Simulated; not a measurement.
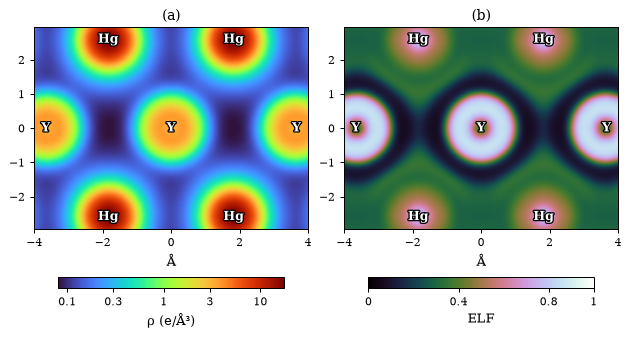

Figure 1: YHg. (a) valence pseudo-density; (b) electron localisation function on the (110) plane of the conventional cell.

Space group Pm-3m; computed without spin polarisation.

Level of theory: DFT PBEsol, scalar-relativistic, plane waves, PAW.

The density is the valence pseudo-density of a PAW calculation; it isn't the true density close to the nuclei.

### Describe what can be read from this map.

The section cuts through Y and Hg sites.
Y–Hg (3.17 Å): the density is about 0.17 e/Å³ at the midpoint; the ELF is about 0.25 at the midpoint (no localised pair shows between them).
Between the atoms the lowest density in this plane is 0.08 e/Å³.
The features right at Y and Hg lie inside the PAW spheres, where the map follows smoothed inner orbitals and isn't to be read closely.

### Does the calculation make it a metal, or give it a gap?

It is metallic or semimetallic at this level of theory: no gap opens.

A run of the PBEsol cell relaxation behind this (2 atoms in its input) took 10 s of wall time on one thread of Intel Xeon 6975P-C (Granite Rapids). The host was shared, so the time is rough. The program was a development build.
